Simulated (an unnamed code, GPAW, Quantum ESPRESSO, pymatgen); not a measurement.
# BaGe2: is the PBEsol cell converged?, part 2 of 2

The experiment: a structure determination of BaGe2 (Zeitschrift fuer Naturforschung, Teil B. Anorganische Chemie, Organische Chemie (33,1978-41,1986) 35 397 1980; from the Crystallography Open Database) gives coordinates of symmetry I4_1/amd and, in the standard setting, a = 4.7690 Å, c = 14.7370 Å; the temperature isn't stated. Of 1 other database entry left by a screen for date, conditions and known doubts (one for each paper, copies merged, outliers from papers on other subjects dropped), 1 agrees within 0.3 % on the edges; its volume differs by -0.6 %. The calculations give a static lattice, without the thermal and zero-point expansion that the measured cell holds, so a cell somewhat smaller than measured can be the better one. Before PBEsol is judged against this, how far do numerical settings move its result?

Plane-wave DFT relaxations.

So far. Step 5 (PBEsol, k-mesh 13×13×13): PBEsol, k-mesh 13×13×13: volume error -3.0 %, against -3.0 % for PBEsol; the edges move by 0.02 % at most. Step 6 (PBEsol, smearing 0.01 eV): PBEsol, smearing 0.01 eV: volume error -2.9 %, against -3.0 % for PBEsol; the edges move by 0.05 % at most.

## (7) PBEsol, force threshold 0.5 eV/Å, fixed cell

Level of this step: DFT, PBEsol, plane waves, PAW files of the set soft_1, scalar-relativistic, no spin, ions relaxed in the starting cell, no thermal or zero-point expansion; changed: f_tol = 0.5; PAW set soft_1 (unnamed code).

The next run changes the settings shown in the input.

Input file input.yaml:

```yaml
crystal:
  lattice:
    - [-2.3845, 2.3845, 7.3685]
    - [2.3845, -2.3845, 7.3685]
    - [2.3845, 2.3845, -7.3685]
  atoms:
    - { symbol: Ba, position: [0.0, 0.0, 0.0] }
    - { symbol: Ba, position: [0.75, 0.25, 0.5] }
    - { symbol: Ge, position: [0.41678, 0.41678, 0.0] }
    - { symbol: Ge, position: [0.16678, 0.66678, 0.5] }
    - { symbol: Ge, position: [0.33322, 0.83322, 0.5] }
    - { symbol: Ge, position: [0.58322, 0.58322, 0.0] }
kpoints:
  mp_grid: { grid: [10, 10, 10] }
scf:
  occupations: { method: fermi_dirac, width: 0.05 }
  max_iter: 80
hamiltonian:
  xc: pbesol
  pseudopotentials: { kind: paw, paw: { folder: soft_1 }, xc_functional: pbe }
relax:
  f_tol: 0.5
  max_steps: 30
output:
  forces: true
  stress: true
```

Run with:

```sh
$ dft run input.yaml --threads 4 --pin off --max-ram 10240MiB --backend cpu --events-out ev --progress --plain --runs-dir out
```

Numbers of over 12 decimals in the logs are rounded to 6 here.

The program printed:

```text
Warning: output.stress: scf.convergence.dr2_threshold = 1e-7 eV (the SCF's general default) is looser than the 6e-10 eV advised for a printed stress (1e-10 eV for each atom of the cell: 6). What an SCF threshold leaves in a stress goes as its square root, and in the free energy as the threshold itself, and one threshold admits the most on a small cell: [figures from the program's tests cut] Every solve of this run an [...]
[...]
Crystal: 6 atoms, lattice volume = 167.584 Å³
Basis set: ecut = 420 eV, 3273 PW (Γ), FFT grids on a1+a3, a2+a3, a3, exchange–correlation on 64×64×120 points (8 copies of the dense FFT grid, shifted against one another)
Bands: 46, of which v1, the nominal top of the filled ones, is band 38 counted from 1 (37 counted from 0)
Symmetry: 16 space group operations
[...]
k-points: 102 of 1000
[...]
SCF iter   1: F=—  HF=-28744.980348 eV  |F-HF|=—  |Δ(HF+E_count)|=         —  Δρ=3.75e-2  dr2=5.81e0  ethr=3.10e-3  ⟨swp⟩=8.9  Hψ=23074  notcnv=0  defer=11
[...]
SCF iter   7: F=-28742.909748 eV  HF=-28742.909748 eV  |F-HF|=2.65e-7  |Δ(HF+E_count)|=   5.51e-6  Δρ=3.53e-5  dr2=3.36e-6  ethr=9.49e-8  ⟨swp⟩=3.9  Hψ=13823  notcnv=0
SCF 1 converged in 7 iterations: F = -28742.909748 eV  dr2 = 3.36e-6
[...]
relax step   1: F+E_penalty+E_count = -28742.90974799 eV  Δ(F+E_penalty+E_count) = +0.000e0 eV  max|allowed force component| = 7.621e-2 eV/Å  Δτ_max = 0.0000 Å  (7 SCF iters, dr2 threshold 1.00e-4 eV, accepted)
[...]
SCF 2 converged in 3 iterations: F = -28742.909748 eV  dr2 = 8.24e-8
relax step   2: F+E_penalty+E_count = -28742.90974848 eV  Δ(F+E_penalty+E_count) = -4.896e-7 eV  max|allowed force component| = 7.604e-2 eV/Å  Δτ_max = 0.0000 Å  (3 SCF iters, accepted)
SCF converged after 3 iterations
Free energy (F): -28742.909748 eV
[...]
Internal energy: -28742.889913 eV  (E = F + TS)
E sigma→0 (E₀):  -28742.899831 eV
Entropy (-TS):   -0.019835 eV (-3.306 meV/atom)
Fermi energy:    8.866118 eV
[...]
--- Forces (eV/Å), atoms counted from 1 ---
  atom   1  Ba     0.00000000    -0.00000000     0.00000000
  atom   2  Ba     0.00000000     0.00000000     0.00000000
  atom   3  Ge     0.00000000     0.00000000    -0.07604421
  atom   4  Ge     0.00000000     0.00000000    -0.07604421
  atom   5  Ge     0.00000000     0.00000000     0.07604421
  atom   6  Ge    -0.00000000     0.00000000     0.07604421
  max |Σ_I F_I| component: 2.78e-17 eV/Å
--- Stress (GPa, compression-positive) ---
       -1.265107       0.000000      -0.000000
        0.000000      -1.265107       0.000000
       -0.000000       0.000000      -1.140496
  P = ⅓ Tr σ = -1.2236 GPa (-12.236 kbar)
--- Relaxed structure (2 steps of the walk, 2 accepted, 0 SCFs on fresh bases) ---
  F+E_penalty+E_count = -28742.90974848 eV   max|allowed force component| = 7.604e-2 eV/Å
  atoms:
    - { symbol: Ba, position: [0.0, 0.0, 0.0] }
    - { symbol: Ba, position: [0.75, 0.25, 0.5] }
    - { symbol: Ge, position: [0.41678, 0.41678, 0.0] }
    - { symbol: Ge, position: [0.166780, 0.66678, 0.5] }
    - { symbol: Ge, position: [0.333220, 0.833220, 0.5] }
    - { symbol: Ge, position: [0.58322, 0.58322, 0.0] }
```

Elapsed: 21 s, on 4 threads of Arm Neoverse V1, shared host; peak memory 0.88 GiB.

The run finished. A setting was moved off its sound value on purpose, so it serves as a test and not as the result.

The fault put into the input: cell never relaxed and force threshold far too loose (f_tol = 0.5).

Without the cell block the lattice stays as typed, so agreement with the measurement means nothing. The cure is to free the cell and tighten the force threshold.

## (8) All runs together

| run | Δa (%) | Δc (%) | c/a | ΔV (%) | largest atom shift from the start (Å) | wall time |
| --- | --- | --- | --- | --- | --- | --- |
| PBEsol | -1.06 | -0.86 | 3.0967 | -3.0 | 0.009 | 54 s |
| PBEsol, cutoff 300 eV | -0.94 | -0.75 | 3.0961 | -2.6 | 0.008 | 73 s |
| PBEsol, cutoff 600 eV | -1.07 | -0.86 | 3.0967 | -3.0 | 0.009 | 77 s |
| PBEsol, k-mesh 13×13×13 | -1.06 | -0.88 | 3.0958 | -3.0 | 0.009 | 95 s |
| PBEsol, smearing 0.01 eV | -1.02 | -0.91 | 3.0937 | -2.9 | 0.009 | 48 s |

The measured c/a is 3.0902. Shifts are changes of fractional coordinates times the final cell. The unnamed code times are on 4 threads of Arm Neoverse V1, shared host.

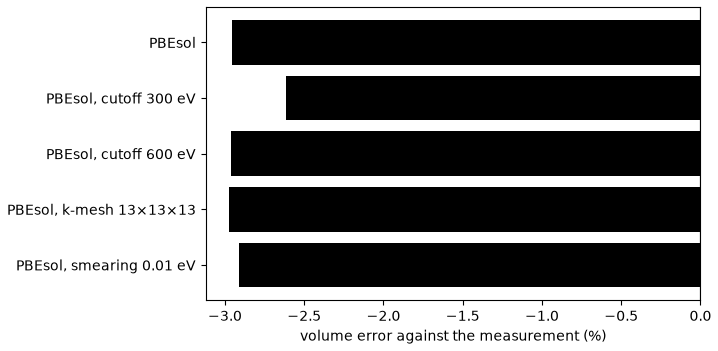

Volume error of each run; bars to the left are cells smaller than measured.

## (9) Results

| Property | Result |
| --- | --- |
| measured volume | 27.931 Å³ an atom |
| PBEsol, base settings | 27.105 Å³ an atom (-3.0 %) |
| range over the runs of the table | -3.0 to -2.6 % |

In words: Among the runs of the table, settings move the PBEsol volume by 0.3 points at most (PBEsol, cutoff 300 eV) and single edges by 0.12 %, against a volume error of -3.0 % in the base run. A denser mesh and a higher cutoff move no edge by more than 0.03 %. Thermal and zero-point motion add to the measured volume, from a few tenths of a percent in stiff or open networks to a few percent in soft salts, soft metals and crystals of the lightest elements. A static lattice lacks it, so the fair target lies below the measured volume, by an amount that wasn't calculated. The other entries differ from the reference by up to 0.6 % in volume. The series held 17 more runs that this account leaves out, of which 5 used unsound settings on purpose and 3 others didn't finish. Their results may lie outside the ranges given here.

[Logs are printed without paths, hosts, clocks, repeated set-up lines and the standing remarks that a program may print on its own settings, such as how far it seeks lower states.]

[Hosts, paths, dates, database ids (printed as entryN), source tags and the programs' standing remarks are cut or masked in the printed files.]

[Quantum ESPRESSO's closing line is left out.]

[This study's Quantum ESPRESSO runs used version 7.5.]
